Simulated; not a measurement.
# CuI (Marshite): how robust is the cRPA U?

Aim: hold the target of a cRPA run on CuI (Marshite) and move one thing at a time.

Calculated with an electronic-structure code; constrained RPA on LDA, plane waves, PAW.

The database entry behind the starting cell differs from later determinations by our own check (about 0.15 % long (mineral sample)), so it need not match the best structure at ambient conditions.

## (1) The structure

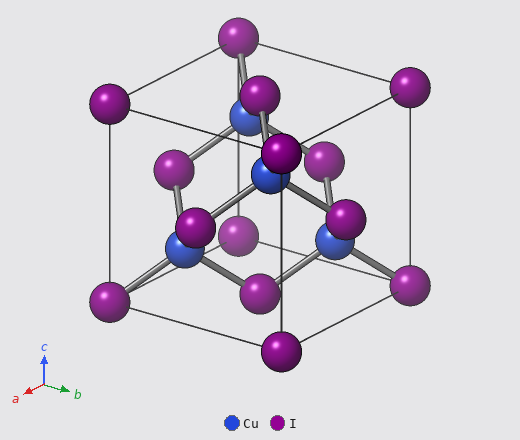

The starting structure, seen from a free direction (copper blue, iodine purple). This picture shows the conventional cell, with its axes. Bonds to atoms that aren't drawn are left out. Some periodic images of atoms are drawn too.

The cell and positions come from the Crystallography Open Database and are kept as given unless a step says otherwise. Spin-orbit coupling is left out unless a step names it. The default PAW set here is soft_2. Its files were made with PBE.

## (2) Base: Cu d, bands v5 to v1, 6×6×6 mesh, medium accuracy

Constrained RPA screens the interaction with every transition except those inside the target bands, which a later many-body model would treat itself.

The input, input.yaml:

```yaml
crystal:
  lattice:
    - [-3.0315, -3.0315, 0.0]
    - [-3.0315, 0.0, -3.0315]
    - [0.0, -3.0315, -3.0315]
  atoms:
    - { symbol: Cu, position: [0.25, 0.25, 0.25] }
    - { symbol: I, position: [0.0, 0.0, 0.0] }
kpoints:
  mp_grid: { grid: [6, 6, 6] }
hamiltonian:
  xc: lda
scf:
  occupations: { method: gaussian, width: 0.08 }
  n_extra_bands: 19
  max_iter: 150
output:
  crpa:
    kmesh: [6, 6, 6]
    target_bands: [v5, v1]
    projections: [{ species: Cu, l: d, shell: 3 }]
  local_orbitals:
    kmesh: [6, 6, 6]
    orbitals: [{ species: Cu, l: d, shell: 3 }]
    window: { bands: [v5, v1] }
    seedname: lo
```

Command:

```
$ dft run input.yaml --threads 4 --pin off --max-ram 9216MiB --backend cpu --events-out ev --progress --plain --runs-dir out
```

Numbers of over 12 decimals in the logs are rounded to 6 here.

The log of the run:

```text
scf.n_extra_bands = 19 over 18 filled bands (N_el = 36.0): the run solves 37 bands
Engine: dft, aarch64-unknown-linux-gnu
Pseudopotentials: kind: paw
Pseudopotential: Cu, paw, valence charge 19, recommended cutoff 420 eV (normal), Cu.paw
Pseudopotential: I, paw, valence charge 17, recommended cutoff 420 eV (normal), I.paw
Functional definition: SPW92
  exchange = slater_x
  correlation = pw_c
Crystal: 2 atoms, lattice volume = 55.719 Å³
Basis set: ecut = 420 eV, 1067 PW (Γ)
Bands: 37, of which v1, the nominal top of the filled ones, is band 18 counted from 1 (17 counted from 0)
Symmetry: 24 space group operations
Space group: F-43m (ITA 216), of the structure as read, at distance tolerance 3.8e-5 Å
k-points: 16 of 216 (time reversal used)
Non-local potential: Cu, projectors of the file, l = 0: 3, l = 1: 2, l = 2: 3, l = 3: 1
Non-local potential: I, projectors of the file, l = 0: 2, l = 1: 2, l = 2: 2, l = 3: 2
PAW form: soft (Blöchl's): semilocal exchange-correlation on the pseudo side does not see the compensation charge
PAW frozen core: Cu, regenerated for the run's functional, and the local potential with it (the file was generated under x = pbe(κ = 0.804, μ = 0.219515), c = pbe(β = 0.066725))
PAW frozen core: I, regenerated for the run's functional, and the local potential with it (the file was generated under x = pbe(κ = 0.804, μ = 0.219515), c = pbe(β = 0.066725))
PAW one-centre angular grid: Cu, 590 points (default); XC on 64 Gauss nodes
PAW one-centre angular grid: I, 590 points (default); XC on 64 Gauss nodes
Initial density: superposition of atomic densities (neutral atoms: chi_scale 0, normalization atom), corrected by the library's trained network
Initial wavefunctions: pseudopotential atomic-orbital guess
Functional: x = slater, c = lda
SCF iter   1: F=—  HF=-13911.721884 eV  |F-HF|=—  |Δ(HF+E_count)|=         —  Δρ=1.03e-2  dr2=2.61e-2  ethr=1.77e-3  ⟨swp⟩=5.6  Hψ=2813  notcnv=0  defer=107
preconditioner: auto → none  [insulator: Δε(μ)=0.850 eV  Ē_g=17.694 eV  σ=0.080 eV  W_gap=1.00  n_scr=14 (ndim 8)  ℏωp=21.1 eV  f_vac=0.179  D(μ)=0.00/eV (n_scr^D=0)  ε∞_Penn≈2.4]
SCF iter   2: F=—  HF=-13911.726078 eV  |F-HF|=—  |Δ(HF+E_count)|=   4.19e-3  Δρ=1.08e-2  dr2=4.48e-2  ethr=7.25e-5  ⟨swp⟩=2.0  Hψ=1095  notcnv=0  defer=215
SCF iter   3: F=—  HF=-13911.714815 eV  |F-HF|=—  |Δ(HF+E_count)|=   1.13e-2  Δρ=3.07e-3  dr2=2.34e-3  ethr=7.25e-5  ⟨swp⟩=2.0  Hψ=704  notcnv=0  defer=215
SCF iter   4: F=—  HF=-13911.714488 eV  |F-HF|=—  |Δ(HF+E_count)|=   3.27e-4  Δρ=6.64e-4  dr2=9.89e-5  ethr=6.51e-6  ⟨swp⟩=1.9  Hψ=698  notcnv=0  defer=190
SCF iter   5: F=—  HF=-13911.714483 eV  |F-HF|=—  |Δ(HF+E_count)|=   5.71e-6  Δρ=7.22e-5  dr2=2.09e-6  ethr=2.75e-7  ⟨swp⟩=2.2  Hψ=534  notcnv=0  defer=190
[...]
cRPA screening: q 2/216
cRPA screening: q 10/216 (q-point 3)
cRPA screening: q 18/216 (q-point 4)
cRPA screening: q 22/216 (q-point 8)
cRPA screening: q 28/216 (q-point 9)
cRPA screening: q 52/216 (q-point 10)
cRPA screening: q 76/216 (q-point 11)
cRPA screening: q 100/216 (q-point 12)
cRPA screening: q 112/216 (q-point 15)
cRPA screening: q 118/216 (q-point 16)
cRPA screening: q 142/216 (q-point 17)
cRPA screening: q 154/216 (q-point 22)
cRPA screening: q 157/216 (q-point 52)
cRPA screening: q 181/216 (q-point 53)
cRPA screening: q 205/216 (q-point 59)
SCF converged after 6 iterations
Free energy (F): -13911.714482 eV
Harris-Foulkes:  -13911.714482 eV  (|F-HF|=2.87e-10)
Internal energy: -13911.714482 eV  (E = F + TS)
E sigma→0 (E₀):  -13911.714482 eV
Fermi energy:    8.246608 eV
--- Per-component energies (eV) ---
  E_band       = -876.484264
  E_kinetic    = 490.770975
  E_local      = -7630.647108  (includes V_loc(G=0)·N_el)
  E_nonlocal   = 322.333592
  E_hartree    = 3538.477714
  E_xc         = -214.016338
  E_vxc        = -241.151074  (∫ρ·V_xc dr)
  E_paw        = -6265.733040  (= ΣΔE_a)
  E_vpaw       = -894.751913  (= ΣTr[D̂ρ^β])
  E_aug_tail   = 0.000299  (compensation charges beyond the density's cutoff)
  E_ewald      = -4154.131452
  E_core_change = 1.230875  (= ΣΔE_core)
  E_smearing   = -0.000000  (= −TS)
  E_closure    = 0.000000  (closes the sum)
  Σ components = -13911.714482   (vs F -13911.714482, Δ=0.00e0)
--- Band table (eV; the first three rows and the last of 16) ---
  k-point 0: bands = [... 14 lower, 5.8665, 7.7746, 7.7746, 7.7746, 8.7112, 12.6462, 12.6462, 12.6462, ... 15 higher]
  k-point 1: bands = [... 14 lower, 5.8575, 6.8607, 7.5773, 7.5773, 9.6914, 12.5857, 12.9940, 12.9940, ... 15 higher]
  k-point 2: bands = [... 14 lower, 5.8680, 6.1643, 7.2242, 7.2242, 9.8925, 13.2522, 13.2522, 14.0637, ... 15 higher]
  k-point 15: bands = [... 14 lower, 5.8246, 5.9476, 6.1422, 6.4328, 11.5520, 11.6335, 14.8040, 14.8570, ... 15 higher]
--- cRPA (band scheme, projected local orbitals): target bands 14..18 (1-based), 5 Wannier function(s), 6×6×6 mesh, 36 bands' worth read of 41 solved, ecut_chi 136.0 eV, v(q+G=0) probe_charge, pair densities all_electron ---
  bands read: the sum over 36 bands ends inside a degenerate multiplet in 15 slots, whose members it reads at an even weight; the widest, k=0: bands 36 to 38 (counted from 1) at 1/3 each
  χ-basis size per q: N_G = 181..212
  window electrons = 10.0000, filled by tetrahedron_uncorrected; constrained ε̄⁻¹(q = 0, 0) head = 0.128468; min gauge Gram eig = 0.5058
  Kanamori averages over each shell's own Wannier functions (sites counted from 0, functions from 1):
    Site 0, 3D, 5 of 5 d orbitals (Wannier functions 1, 2, 3, 4, 5; wannier90's mr 1, 2, 3, 4, 5):
      screened: U = 4.8502 eV, U' = 3.7089 eV, J = 0.5777 eV
      screened d-shell averages: U_bar = F0 = 3.9372 eV, J_bar = 0.8059 eV
      screened, to within: U = 4.7e-3 eV, U' = 4.7e-3 eV, J = 9.1e-4 eV
      screened d-shell averages, to within: U_bar = 3.3e-3 eV, J_bar = 1.3e-3 eV
      bare: V = 21.6770 eV, V' = 20.2051 eV, J = 0.7224 eV
      bare d-shell averages: V_bar = F0 = 20.4995 eV, J_bar = 1.0167 eV
  Hermiticity witness max|P − P†| over intra, direct and exchange elements: 2.13e-14 eV (screened), 1.07e-14 eV (bare)
  Reality witness max|Im| over intra, direct and exchange elements: 1.19e-12 eV (screened), 3.37e-13 eV (bare)
```

The job ended after 8.4 min (4 threads of Arm Neoverse V1, shared host; peak memory 0.69 GiB).

Reading the cycles: dr2 is the Hartree energy of the density residual (eV), the measure of convergence; HF is the Harris–Foulkes estimate of the energy, which meets the free energy F at convergence.

Numbers from this step:

```yaml
u: 4.850 eV
u_prime_inter_orbital: 3.709 eV
j: 0.5777 eV
bare_v: 21.68 eV
bare_j: 0.7224 eV
stated_bound_on_u: 0.004676 eV
u_over_bare_v: 0.2237
electrons_in_the_window: 10
head_of_the_constrained_inverse_dielectric_matrix: 0.1285
least_eigenvalue_of_the_projection_s_overlap: 0.5058
target_functions: 5
bands_in_the_sums: 36
r_m_s_miss_of_the_model_bands: 0.01306 eV
width_of_the_target_bands: 2.036 eV
weight_of_the_projected_orbitals_in_the_window: 0.8525
```

On the Cu d shell, screening brings the on-site interaction from 21.7 eV down to U = 4.85 eV.

## (3) Changed: 4×4×4 mesh

input.yaml, the sections that differ from step 2:

```yaml
output:
  crpa:
    kmesh: [4, 4, 4]
    target_bands: [v5, v1]
    projections: [{ species: Cu, l: d, shell: 3 }]
# crystal, kpoints, hamiltonian, scf: as in step 2
```

The log of the run:

```text
[...]
Crystal: 2 atoms, lattice volume = 55.719 Å³
Basis set: ecut = 420 eV, 1067 PW (Γ)
Bands: 37, of which v1, the nominal top of the filled ones, is band 18 counted from 1 (17 counted from 0)
[... 1 set-up line as in the run before ...]
[...]
k-points: 16 of 216 (time reversal used)
[...]
SCF iter   1: F=—  HF=-13911.721884 eV  |F-HF|=—  |Δ(HF+E_count)|=         —  Δρ=1.03e-2  dr2=2.61e-2  ethr=1.77e-3  ⟨swp⟩=5.6  Hψ=2813  notcnv=0  defer=107
[...]
SCF iter   6: F=-13911.714482 eV  HF=-13911.714482 eV  |F-HF|=2.87e-10  |Δ(HF+E_count)|=   3.31e-7  Δρ=4.30e-6  dr2=6.09e-9  ethr=2.78e-10  ⟨swp⟩=8.6  Hψ=3460  notcnv=0
SCF 1 converged in 6 iterations: F = -13911.714482 eV  dr2 = 6.09e-9
[...]
NSCF: frozen V_eff on 8 k-points
[...]
cRPA screening: q 1/64
cRPA screening: q 2/64
cRPA screening: q 10/64 (q-point 3)
cRPA screening: q 14/64 (q-point 6)
cRPA screening: q 20/64 (q-point 7)
cRPA screening: q 44/64 (q-point 8)
cRPA screening: q 56/64 (q-point 11)
cRPA screening: q 59/64 (q-point 28)
SCF converged after 6 iterations
Free energy (F): -13911.714482 eV
[...]
Internal energy: -13911.714482 eV  (E = F + TS)
E sigma→0 (E₀):  -13911.714482 eV
Fermi energy:    8.246608 eV
[...]
--- Band table (eV; the first three rows and the last of 16) ---
  k-point 0: bands = [... 14 lower, 5.8665, 7.7746, 7.7746, 7.7746, 8.7112, 12.6462, 12.6462, 12.6462, ... 15 higher]
  k-point 1: bands = [... 14 lower, 5.8575, 6.8607, 7.5773, 7.5773, 9.6914, 12.5857, 12.9940, 12.9940, ... 15 higher]
  k-point 2: bands = [... 14 lower, 5.8680, 6.1643, 7.2242, 7.2242, 9.8925, 13.2522, 13.2522, 14.0637, ... 15 higher]
  k-point 15: bands = [... 14 lower, 5.8246, 5.9476, 6.1422, 6.4328, 11.5520, 11.6335, 14.8040, 14.8570, ... 15 higher]
[...]
χ-basis size per q: N_G = 181..210
[...]
screened: U = 4.7600 eV, U' = 3.6186 eV, J = 0.5784 eV
      screened d-shell averages: U_bar = F0 = 3.8469 eV, J_bar = 0.8067 eV
      screened, to within: U = 4.8e-3 eV, U' = 4.8e-3 eV, J = 9.2e-4 eV
      screened d-shell averages, to within: U_bar = 3.3e-3 eV, J_bar = 1.3e-3 eV
      bare: V = 21.7152 eV, V' = 20.2439 eV, J = 0.7227 eV
      bare d-shell averages: V_bar = F0 = 20.5382 eV, J_bar = 1.0170 eV
[...]
```

It took 74 s on 4 threads; peak memory 0.54 GiB; 4.7 min of CPU time.

This step gave:

```
U                                                 : 4.760 eV
U prime (inter-orbital)                           : 3.619 eV
J                                                 : 0.5784 eV
bare V                                            : 21.72 eV
bare J                                            : 0.7227 eV
stated bound on U                                 : 0.004716 eV
U over bare V                                     : 0.2192
electrons in the window                           : 10
head of the constrained inverse dielectric matrix : 0.08509
least eigenvalue of the projection's overlap      : 0.5058
target functions                                  : 5
bands in the sums                                 : 36
width of the target bands                         : 2.036 eV
weight of the projected orbitals in the window    : 0.8525
```

On the Cu d shell, screening brings the on-site interaction from 21.7 eV down to U = 4.76 eV.

## (4) Changed: 2×2×2 mesh

input.yaml: that of step 3 with these lines changed.

```diff
@@ -18,3 +18,3 @@
   crpa:
-    kmesh: [4, 4, 4]
+    kmesh: [2, 2, 2]
     target_bands: [v5, v1]
```

The log of the run:

```text
[...]
Crystal: 2 atoms, lattice volume = 55.719 Å³
Basis set: ecut = 420 eV, 1067 PW (Γ)
Bands: 37, of which v1, the nominal top of the filled ones, is band 18 counted from 1 (17 counted from 0)
[... 1 set-up line as in the run before ...]
[...]
k-points: 16 of 216 (time reversal used)
[...]
χ-basis size per q: N_G = 181..210
[...]
screened: U = 3.8411 eV, U' = 2.7584 eV, J = 0.5525 eV
      screened d-shell averages: U_bar = F0 = 2.9749 eV, J_bar = 0.7690 eV
      screened, to within: U = 5.3e-3 eV, U' = 5.3e-3 eV, J = 9.2e-4 eV
      screened d-shell averages, to within: U_bar = 3.9e-3 eV, J_bar = 1.3e-3 eV
      bare: V = 21.3142 eV, V' = 19.8752 eV, J = 0.6965 eV
      bare d-shell averages: V_bar = F0 = 20.1630 eV, J_bar = 0.9843 eV
[...]
[key lines of the parts left out:]
SCF converged after 6 iterations
Free energy (F): -13911.714482 eV
Fermi energy:    8.246608 eV
```

The job ended after 6 s (4 threads; peak memory 0.48 GiB; 20 s of CPU time).

Numbers from this step:

| Item | Value |
| --- | --- |
| U | 3.841 eV |
| U prime (inter-orbital) | 2.758 eV |
| J | 0.5525 eV |
| bare V | 21.31 eV |
| bare J | 0.6965 eV |
| stated bound on U | 0.005262 eV |
| U over bare V | 0.1802 |
| electrons in the window | 10 |
| head of the constrained inverse dielectric matrix | 0.02258 |
| least eigenvalue of the projection's overlap | 0.5058 |
| target functions | 5 |
| bands in the sums | 36 |
| width of the target bands | 2.036 eV |
| weight of the projected orbitals in the window | 0.8525 |

On the Cu d shell, screening brings the on-site interaction from 21.3 eV down to U = 3.84 eV.

## (5) Changed: accuracy low

input.yaml: that of step 4 with these lines changed.

```diff
@@ -18,4 +18,5 @@
   crpa:
-    kmesh: [2, 2, 2]
+    kmesh: [6, 6, 6]
     target_bands: [v5, v1]
     projections: [{ species: Cu, l: d, shell: 3 }]
+    accuracy: low
```

The log of the run:

```text
[...]
Crystal: 2 atoms, lattice volume = 55.719 Å³
Basis set: ecut = 420 eV, 1067 PW (Γ)
Bands: 37, of which v1, the nominal top of the filled ones, is band 18 counted from 1 (17 counted from 0)
[... 1 set-up line as in the run before ...]
[...]
k-points: 16 of 216 (time reversal used)
[...]
χ-basis size per q: N_G = 181..212
[...]
screened: U = 4.8452 eV, U' = 3.7043 eV, J = 0.5774 eV
      screened d-shell averages: U_bar = F0 = 3.9325 eV, J_bar = 0.8056 eV
      screened, to within: U = 6.0e-2 eV, U' = 6.0e-2 eV, J = 8.6e-3 eV
      screened d-shell averages, to within: U_bar = 4.7e-2 eV, J_bar = 1.2e-2 eV
      bare: V = 21.6770 eV, V' = 20.2051 eV, J = 0.7224 eV
      bare d-shell averages: V_bar = F0 = 20.4995 eV, J_bar = 1.0167 eV
[...]
[key lines of the parts left out:]
SCF converged after 6 iterations
Free energy (F): -13911.714482 eV
Fermi energy:    8.246608 eV
```

Run time: 5.3 min. Hardware: 4 threads; peak memory 0.63 GiB; 20 min of CPU time.

Numbers from this step:

```
U                                                 : 4.845 eV
U prime (inter-orbital)                           : 3.704 eV
J                                                 : 0.5774 eV
bare V                                            : 21.68 eV
bare J                                            : 0.7224 eV
stated bound on U                                 : 0.05968 eV
U over bare V                                     : 0.2235
electrons in the window                           : 10
head of the constrained inverse dielectric matrix : 0.1285
least eigenvalue of the projection's overlap      : 0.5058
target functions                                  : 5
bands in the sums                                 : 36
width of the target bands                         : 2.036 eV
weight of the projected orbitals in the window    : 0.8525
```

On the Cu d shell, screening brings the on-site interaction from 21.7 eV down to U = 4.85 eV.

## (6) Changed: accuracy high

input.yaml: that of step 5 with these lines changed.

```diff
@@ -21,2 +21,2 @@
     projections: [{ species: Cu, l: d, shell: 3 }]
-    accuracy: low
+    accuracy: high
```

The log of the run:

```text
[...]
Crystal: 2 atoms, lattice volume = 55.719 Å³
Basis set: ecut = 420 eV, 1067 PW (Γ)
Bands: 37, of which v1, the nominal top of the filled ones, is band 18 counted from 1 (17 counted from 0)
[... 1 set-up line as in the run before ...]
[...]
k-points: 16 of 216 (time reversal used)
[...]
χ-basis size per q: N_G = 181..212
[...]
screened: U = 4.8503 eV, U' = 3.7090 eV, J = 0.5777 eV
      screened d-shell averages: U_bar = F0 = 3.9372 eV, J_bar = 0.8059 eV
      screened, to within: U = 1.7e-3 eV, U' = 1.7e-3 eV, J = 1.7e-4 eV
      screened d-shell averages, to within: U_bar = 1.5e-3 eV, J_bar = 2.3e-4 eV
      bare: V = 21.6770 eV, V' = 20.2051 eV, J = 0.7224 eV
      bare d-shell averages: V_bar = F0 = 20.4995 eV, J_bar = 1.0167 eV
[...]
[key lines of the parts left out:]
SCF converged after 6 iterations
Free energy (F): -13911.714482 eV
Fermi energy:    8.246608 eV
```

The job ended after 9.4 min (4 threads; peak memory 0.76 GiB).

Numbers from this step:

```
U                                                 : 4.850 eV
U prime (inter-orbital)                           : 3.709 eV
J                                                 : 0.5777 eV
bare V                                            : 21.68 eV
bare J                                            : 0.7224 eV
stated bound on U                                 : 0.001666 eV
U over bare V                                     : 0.2238
electrons in the window                           : 10
head of the constrained inverse dielectric matrix : 0.1285
least eigenvalue of the projection's overlap      : 0.5058
target functions                                  : 5
bands in the sums                                 : 36
width of the target bands                         : 2.036 eV
weight of the projected orbitals in the window    : 0.8525
```

On the Cu d shell, screening brings the on-site interaction from 21.7 eV down to U = 4.85 eV.

## (7) Changed: a keyword of another program

input.yaml: that of step 6 with these lines changed.

```diff
@@ -21,2 +21,2 @@
     projections: [{ species: Cu, l: d, shell: 3 }]
-    accuracy: high
+    LDISENTANGLED: 1
```

The log of the run:

```text
Error: YAML parse error: error: line 22 column 5: unknown field `LDISENTANGLED`, expected one of accuracy, bounded_pairs, pair_densities, n_empty_bands, n_guard_bands, ecut_chi, kmesh, target_bands, projections
  --> <input>:22:5
   |
20 |     target_bands: [v5, v1]
21 |     projections: [{ species: Cu, l: d, shell: 3 }]
22 |     LDISENTANGLED: 1
   |     ^ unknown field `LDISENTANGLED`, expected one of accuracy, bounded_pairs, pair_densities, n_empty_bands, n_guard_bands, ecut_chi, kmesh, target_bands, projections
```

Wall time 0.02 s (4 threads); peak memory 0.023 GiB.

The input was rejected at the start.

The program's message: “Error: YAML parse error: error: line 22 column 5: unknown field `LDISENTANGLED`, expected one of accuracy, bounded_pairs, pair_densities, n_empty_bands, n_guard_bands, ecut_chi, kmesh, target_bands, p …”

The fault put into this input: a keyword of another program.

## (8) Side by side

Times are wall times on 4 threads of Arm Neoverse V1, shared host, good to a factor of about two.

```
          run  bare V (eV)  U (eV)  J (eV)  bound on U (eV)  width (eV)     time
target window        21.68   4.850   0.578           0.0047        2.04  8.4 min
   4×4×4 mesh        21.72   4.760   0.578           0.0047        2.04     74 s
   2×2×2 mesh        21.31   3.841   0.552           0.0053        2.04      6 s
 accuracy low        21.68   4.845   0.577           0.0597        2.04  5.3 min
accuracy high        21.68   4.850   0.578           0.0017        2.04  9.4 min
```

## (9) Outcome

| Quantity | Value |
| --- | --- |
| target window | U 4.85 eV, J 0.58 eV |
| 4×4×4 mesh | U 4.76 eV, J 0.58 eV |
| 2×2×2 mesh | U 3.84 eV, J 0.55 eV |
| accuracy low | U 4.85 eV, J 0.58 eV |
| accuracy high | U 4.85 eV, J 0.58 eV |

In words: 4×4×4 mesh moves U by −0.09 eV at 0.15 times the time. 2×2×2 mesh moves U by −1.01 eV at 0.012 times the time. Accuracy low moves U by −0.01 eV (within the solver's bounds, for the mean over orbitals). Accuracy high moves U by +0.00 eV (within the solver's bounds, for the mean over orbitals). The printed bound covers the solver alone, not the mesh, and no denser mesh than the base was run. The parent state is non-magnetic and the interaction static (zero frequency); U depends on the window and the orbitals, so it belongs to this model alone.

[Paths, hosts, dates, memory and timing lines, banners, echoed tables and standing remarks are left out of the program output.]

[Logs are printed without paths, hosts, clocks, repeated set-up lines and the standing remarks that a program may print on its own settings, such as how far it seeks lower states.]

[Runs of the session that timed out or met a known fault of the program may be left out.]

[Hosts, paths, dates, database ids (printed as entryN), source tags and the programs' standing remarks are cut or masked in the printed files.]
